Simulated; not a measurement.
# Ga2O3: properties of a relaxed candidate

The task, for Ga2O3: compute bands, density of states and charges, tighten the relaxation, compute its phonons and get its elastic tensor.

Method: DFT PBE, scalar-relativistic, plane waves, PAW.

1 further run of the same task is left out (it didn't finish).

### Step 1. The starting structure

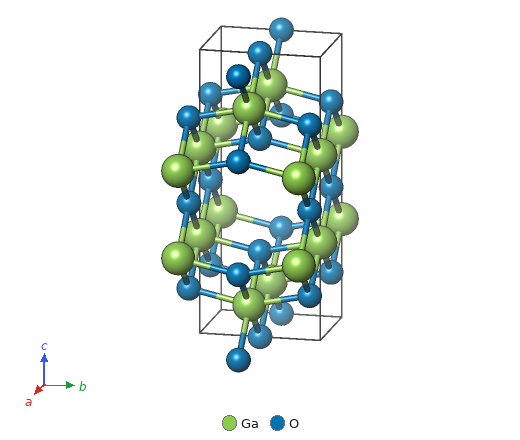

Start, viewed slightly off an axis; gallium green, oxygen blue. 2×1×1 cells are drawn. Atoms on the faces are drawn again on the opposite ones. The cell drawn here is the conventional one.

Structure file:

```
CELL_PARAMETERS angstrom
-1.46947 1.96312 4.64257
1.46947 -1.96312 4.64257
1.46947 1.96312 -4.64257
ATOMIC_POSITIONS crystal
Ga 0.65425 0.65425 0.00000
Ga 0.34575 0.34575 0.00000
O 0.50000 0.00000 0.50000
O 0.19900 0.69900 0.50000
O 0.80100 0.30100 0.50000
```

The cell was relaxed beforehand at this level, from a generated guess; it is a trial structure. At a tolerance of 0.02 Å it has space group Immm (No. 71); it has 10.71 Å³/atom, an uncorrected energy of -1.70 eV/atom over the elements.

### Step 2. Static run: bands, density of states and charges

input.yaml

```yaml
crystal:
  lattice:
    - [-1.4694742516, 1.963124062, 4.6425676377]
    - [1.4694742516, -1.963124062, 4.6425676377]
    - [1.4694742516, 1.963124062, -4.6425676377]
  atoms:
    - { symbol: Ga, position: [0.6542534191, 0.6542534191, 0.0] }
    - { symbol: Ga, position: [0.3457465809, 0.3457465809, 0.0] }
    - { symbol: O, position: [0.5, 0.0, 0.5] }
    - { symbol: O, position: [0.1990047914, 0.6990047914, 0.5] }
    - { symbol: O, position: [0.8009952086, 0.3009952086, 0.5] }
basis:
  ecutwfc: 420
kpoints:
  mp_grid: { grid: [12, 12, 12] }
  band_path:
    path:
      - [[0.0, 0.0, 0.0], [0.5, 0.5, -0.5], [0.27504653, 0.72495347, -0.27504653]]
      - [[-0.27504653, 0.27504653, 0.27504653], [0.0, 0.0, 0.0], [0.29470118, -0.29470118, 0.29470118]]
      - [[0.70529882, 0.29470118, -0.29470118], [0.5, 0.5, -0.5]]
      - [[0.0, 0.0, 0.0], [0.0, 0.5, 0.0], [0.25, 0.25, 0.25], [0.5, 0.0, 0.0], [0.0, 0.0, 0.0], [0.0, 0.0, 0.5], [0.25, 0.25, 0.25]]
    npoints: 14
hamiltonian:
  xc: pbe
scf:
  occupations: { method: gaussian, width: 0.02 }
  n_extra_bands: 12
output:
  forces: true
  stress: true
  eigenvalues: true
  populations: true
  dos: { projected: true, de: 0.02, nscf_kmesh: { grid: [18, 18, 18] } }
  bader: true
  write_density: true
  write_potential: true
  elf: true
  volumetric_format: npy
```

The run is started by

```sh
dft run input.yaml --threads 1 --pin off --max-ram 2560MiB --backend cpu --events-out ev --progress --plain --runs-dir out
```

The program printed:

```text
Warning: RAYON_NUM_THREADS=1 ignored (pool sized by the plan → 1); use --threads N
scf.n_extra_bands = 12 over 22 filled bands (N_el = 44.0): the run solves 34 bands
Engine: dft, aarch64-unknown-linux-gnu
Pseudopotentials: kind: paw
Pseudopotential: Ga, paw, valence charge 13, recommended cutoff 420 eV (normal), Ga.paw
Pseudopotential: O, paw, valence charge 6, recommended cutoff 420 eV (normal), O.paw
Functional definition: PBE
  parameter kappa = 0.804
  parameter beta = 0.06672455060314922
  exchange = pbe_x(kappa = kappa, mu = beta*pi^2/3)
  correlation = pbe_c(beta = beta)
Crystal: 5 atoms, lattice volume = 53.571 Å³
Basis set: ecut = 420 eV, 1049 PW (Γ), exchange–correlation on 72×72×72 points (8 copies of the dense FFT grid, shifted against one another)
Bands: 34, of which v1, the nominal top of the filled ones, is band 22 counted from 1 (21 counted from 0)
Symmetry: 8 space group operations
Space group: Immm (ITA 71), of the structure as read, at distance tolerance 3.8e-5 Å
k-points: 280 of 1728
Non-local potential: Ga, projectors of the file, l = 0: 2, l = 1: 2, l = 2: 3, l = 3: 1
Non-local potential: O, projectors of the file, l = 0: 2, l = 1: 2, l = 2: 1
PAW form: soft (Blöchl's): semilocal exchange-correlation on the pseudo side does not see the compensation charge
PAW one-centre angular grid: Ga, 590 points (default); XC on 64 Gauss nodes
PAW one-centre angular grid: O, 110 points (default); XC on 64 Gauss nodes
Initial density: superposition of atomic densities (neutral atoms: chi_scale 0, normalization atom), corrected by the library's trained network
Initial wavefunctions: pseudopotential atomic-orbital guess
Functional: x = pbe(κ = 0.804, μ = 0.2195149727645171), c = pbe(β = 0.06672455060314922)
SCF iter   1: F=—  HF=-9269.438044 eV  |F-HF|=—  |Δ(HF+E_count)|=         —  Δρ=2.14e-3  dr2=9.83e-4  ethr=1.77e-3  ⟨swp⟩=6.0  Hψ=42206  notcnv=0  defer=32
preconditioner: auto → none  [insulator: Δε(μ)=2.082 eV  Ē_g=21.375 eV  σ=0.020 eV  W_gap=1.00  n_scr=14 (ndim 8)  ℏωp=33.7 eV  f_vac=0.092  D(μ)=0.00/eV (n_scr^D=0)  ε∞_Penn≈3.5]
SCF iter   2: F=—  HF=-9269.437847 eV  |F-HF|=—  |Δ(HF+E_count)|=   1.97e-4  Δρ=1.02e-3  dr2=2.39e-4  ethr=2.24e-6  ⟨swp⟩=2.0  Hψ=18948  notcnv=0  defer=848
SCF iter   3: F=—  HF=-9269.437979 eV  |F-HF|=—  |Δ(HF+E_count)|=   1.32e-4  Δρ=7.12e-4  dr2=1.91e-4  ethr=5.44e-7  ⟨swp⟩=2.0  Hψ=14261  notcnv=0  defer=848
SCF iter   4: F=—  HF=-9269.437973 eV  |F-HF|=—  |Δ(HF+E_count)|=   5.76e-6  Δρ=1.22e-4  dr2=2.68e-6  ethr=4.35e-7  ⟨swp⟩=2.1  Hψ=10385  notcnv=0  defer=848
SCF iter   5: F=—  HF=-9269.437980 eV  |F-HF|=—  |Δ(HF+E_count)|=   6.63e-6  Δρ=4.44e-5  dr2=4.52e-7  ethr=6.09e-9  ⟨swp⟩=2.0  Hψ=13924  notcnv=0  defer=848
SCF iter   6: F=-9269.437980 eV  HF=-9269.437980 eV  |F-HF|=7.46e-8  |Δ(HF+E_count)|=   4.99e-7  Δρ=1.45e-5  dr2=3.73e-8  ethr=2.27e-10  ⟨swp⟩=12.4  Hψ=67655  notcnv=0
SCF 1 converged in 6 iterations: F = -9269.437980 eV  dr2 = 3.73e-8
NSCF: frozen V_eff on 158 k-points
NSCF: frozen V_eff on 865 k-points
SCF converged after 6 iterations
Free energy (F): -9269.437980 eV
Harris-Foulkes:  -9269.437980 eV  (|F-HF|=7.46e-8)
Internal energy: -9269.437980 eV  (E = F + TS)
E sigma→0 (E₀):  -9269.437980 eV
Fermi energy:    8.676221 eV
--- Per-component energies (eV) ---
  E_band       = -67.396398
  E_kinetic    = 758.348712
  E_local      = -4815.197629  (includes V_loc(G=0)·N_el)
  E_nonlocal   = 1011.651194
  E_hartree    = 2169.016399
  E_xc         = -355.415157
  E_vxc        = -394.181439  (∫ρ·V_xc dr)
  E_paw        = -4473.382750  (= ΣΔE_a)
  E_vpaw       = -966.054544  (= ΣTr[D̂ρ^β])
  E_aug_tail   = 0.006948  (compensation charges beyond the density's cutoff)
  E_ewald      = -3564.465695
  E_smearing   = -0.000000  (= −TS)
  E_closure    = 0.000000  (closes the sum)
  Σ components = -9269.437980   (vs F -9269.437980, Δ=0.00e0)
--- Forces (eV/Å), atoms counted from 1 ---
  atom   1  Ga     0.00000000     0.00000000    -0.00180199
  atom   2  Ga     0.00000000     0.00000000     0.00180199
  atom   3  O      0.00000000     0.00000000     0.00000000
  atom   4  O      0.00000000     0.00000000    -0.00243736
  atom   5  O      0.00000000     0.00000000     0.00243736
  max |Σ_I F_I| component: 0.00e0 eV/Å
--- Stress (GPa, compression-positive) ---
        0.001615       0.000000       0.000000
        0.000000       0.030329       0.000000
        0.000000       0.000000      -0.006989
  P = ⅓ Tr σ = 0.0083 GPa (0.083 kbar)
--- Band table (eV; the first three rows and the last of 280) ---
  k-point 0: bands = ["-11.1409", "-9.2545", "-9.1128", "-5.2358", "-5.2076", "-5.2075", "-5.1995", "-5.1480", "-5.0099", "-5.0074", "-4.9089", "-4.8745", "-4.0798", "1.6318", "2.5440", "5.3484", "5.4414", "5.7273", "6.1041", "6.8556", "7.3479", "7.6335", "9.7182", "14.6747", "16.5187", "18.9731", "18.9934", "19.0894", "20.5858", "22.1947", "22.6637", "24.9742", "25.8539", "26.8594"]
  k-point 1: bands = ["-11.0435", "-9.2548", "-9.1295", "-5.2144", "-5.2116", "-5.2078", "-5.1854", "-5.1595", "-5.0404", "-4.9864", "-4.9144", "-4.8347", "-4.1217", "1.4940", "2.9324", "4.7714", "5.4735", "5.5204", "6.0922", "6.8853", "7.1203", "7.5044", "10.4153", "14.8186", "16.6687", "18.7006", "18.9909", "19.4830", "20.5213", "21.7696", "22.0607", "25.2692", "25.9595", "26.3114"]
  k-point 2: bands = ["-10.7647", "-9.2550", "-9.1760", "-5.2249", "-5.2182", "-5.1760", "-5.1633", "-5.1474", "-5.0651", "-4.9794", "-4.9286", "-4.7213", "-4.2365", "1.4440", "3.4572", "4.0418", "4.5002", "5.3035", "6.2568", "6.8656", "6.9390", "7.4453", "11.6851", "14.8877", "17.0140", "18.4549", "19.1208", "19.5603", "20.2966", "21.1538", "21.7250", "24.0742", "26.2525", "26.6281"]
  k-point 279: bands = ["-10.8316", "-9.6994", "-9.1039", "-5.3018", "-5.2974", "-5.2906", "-5.2685", "-5.0334", "-5.0034", "-4.9340", "-4.9284", "-4.9154", "-3.8910", "2.2205", "3.6111", "3.6172", "4.9891", "5.8773", "6.1923", "6.9619", "6.9850", "7.6251", "12.4056", "13.4017", "15.0994", "18.5994", "19.8076", "20.5182", "20.6164", "20.7582", "21.2068", "24.0711", "24.7685", "26.4078"]
--- Löwdin populations: 5 sites ---
  site symbol       q [e]
     0     Ga     11.9659
     1     Ga     11.9659
     2      O      6.6549
     3      O      6.6352
     4      O      6.6352
  spilling = 0.003247 (of n_electrons = 44.000000)
--- Bader charges: 5 sites ---
  site symbol  charge [e]  shift [e]
     0     Ga      1.8933     0.0101
     1     Ga      1.8933     0.0101
     2      O     -1.2799     0.0056
     3      O     -1.2534     0.0073
     4      O     -1.2533     0.0073
  estimated error of the sums over rays = 3.4e-4 e
```

Wall time 1.8 min (1 thread of Arm Neoverse V2, shared host); peak memory 1 GiB.

Per atom:

```
atom  Löwdin electrons  Bader charge (e)  Bader volume (Å³)
 Ga1             11.97             +1.89                7.6
 Ga2             11.97             +1.89                7.6
  O3              6.65             -1.28               14.1
  O4              6.64             -1.25               12.1
  O5              6.64             -1.25               12.1
```

bands.tsv at the labelled points (eV, zero at the valence-band top; the bands nearest the gap):

| point | band 19 | band 20 | band 21 | band 22 | band 23 | band 24 | band 25 |
| --- | --- | --- | --- | --- | --- | --- | --- |
| Γ | -1.53 | -0.78 | -0.29 | 0.00 | 2.08 | 7.04 | 8.88 |
| X | -1.44 | -0.67 | -0.65 | -0.01 | 4.77 | 5.77 | 7.46 |
| F2 | -2.78 | -1.63 | -0.86 | -0.53 | 4.76 | 7.02 | 9.37 |
| Σ0 | -2.78 | -1.63 | -0.86 | -0.53 | 4.76 | 7.02 | 9.37 |
| Γ | -1.53 | -0.78 | -0.29 | 0.00 | 2.08 | 7.04 | 8.88 |
| Y0 | -0.65 | -0.63 | -0.56 | -0.20 | 4.58 | 7.60 | 8.76 |
| U0 | -0.65 | -0.63 | -0.56 | -0.20 | 4.58 | 7.60 | 8.76 |
| X | -1.44 | -0.67 | -0.65 | -0.01 | 4.77 | 5.77 | 7.46 |
| Γ | -1.53 | -0.78 | -0.29 | 0.00 | 2.08 | 7.04 | 8.88 |
| R | -2.73 | -2.09 | -0.55 | -0.48 | 4.81 | 7.19 | 9.12 |
| W | -1.28 | -0.77 | -0.33 | -0.27 | 6.11 | 8.27 | 8.51 |
| S | -1.09 | -0.92 | -0.49 | -0.11 | 4.54 | 8.18 | 8.46 |
| Γ | -1.53 | -0.78 | -0.29 | 0.00 | 2.08 | 7.04 | 8.88 |
| T | -1.03 | -0.74 | -0.56 | -0.09 | 6.08 | 7.47 | 8.52 |
| W | -1.28 | -0.77 | -0.33 | -0.27 | 6.11 | 8.27 | 8.51 |

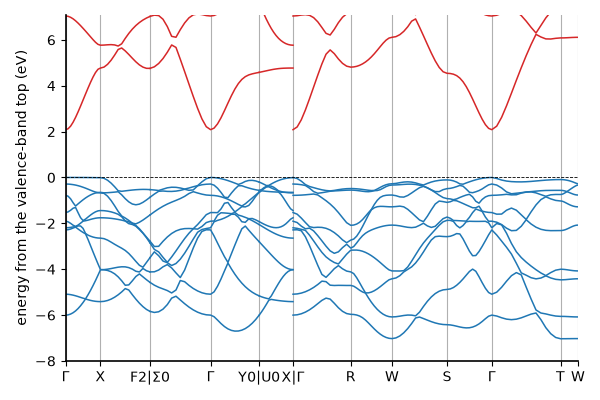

Bands along the path; filled bands blue, empty bands red. Deeper bands lie below the window drawn.

Counts of states by energy window (eV from the valence-band top), total and by projection:

```csv
from,to,total,Ga 4s,Ga 4p,O 2p
-7,-6,1.21,0.39,0.04,0.71
-6,-5,1.70,0.40,0.13,1.05
-5,-4,2.07,0.17,0.34,1.42
-4,-3,1.93,0.08,0.31,1.43
-3,-2,2.79,0.05,0.34,2.28
-2,-1,3.24,0.04,0.22,2.86
-1,0,5.06,0.02,0.07,4.82
0,1,0.00,0.00,0.00,0.00
1,2,0.00,0.00,0.00,0.00
2,3,0.03,0.02,0.00,0.00
3,4,0.13,0.05,0.02,0.03
4,5,0.54,0.22,0.08,0.14
5,6,0.95,0.48,0.11,0.25
6,7,1.24,0.59,0.16,0.37
7,8,1.04,0.43,0.21,0.29
```

Below -7 eV lie 26 or so more states.

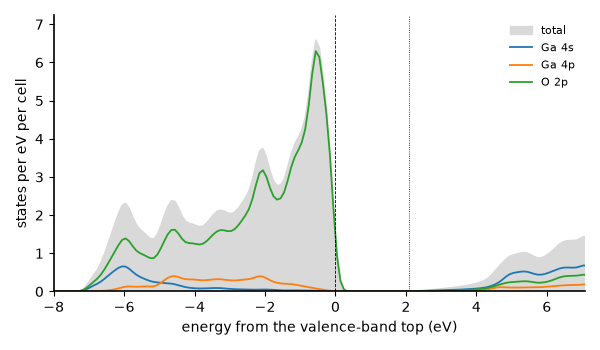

Total and projected density of states, smoothed over about 0.40 eV. The dotted line marks the lowest empty level found on the path.

The maps below are laid out on this run's own conventional cell (a, b, c = 2.939, 3.926, 9.285 Å).

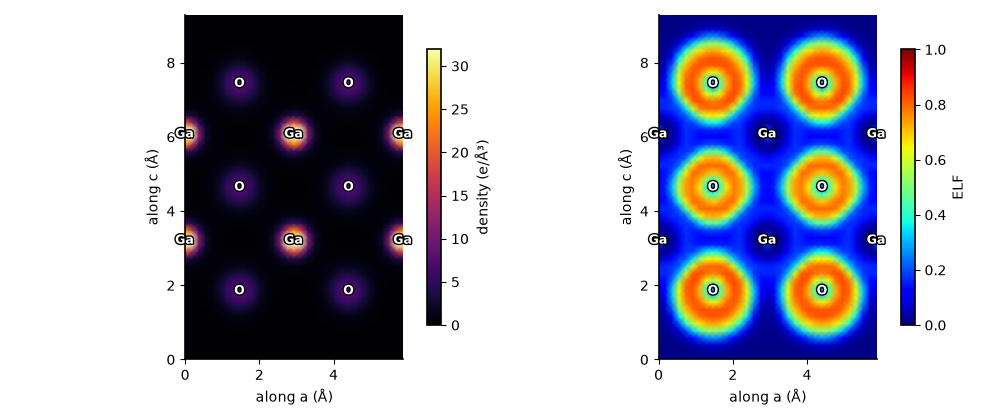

Density (left) and ELF (right) in a lattice plane of the grid's cell (edges 2.94 and 9.29 Å, at 0.000 of the third edge), which holds Ga and O. Only atoms in the plane are labelled; the density scale stops at 31.91 e/Å³. Both are smooth fields of the valence electrons: close to the nuclei they are not physical.

Outside the cores ELF peaks at 0.86 beside O, off the lines to its neighbours, 0.6 Å from O; 0.84 in the shell around O, 0.6 Å from O.

(Part 1 of 4 ends here.)
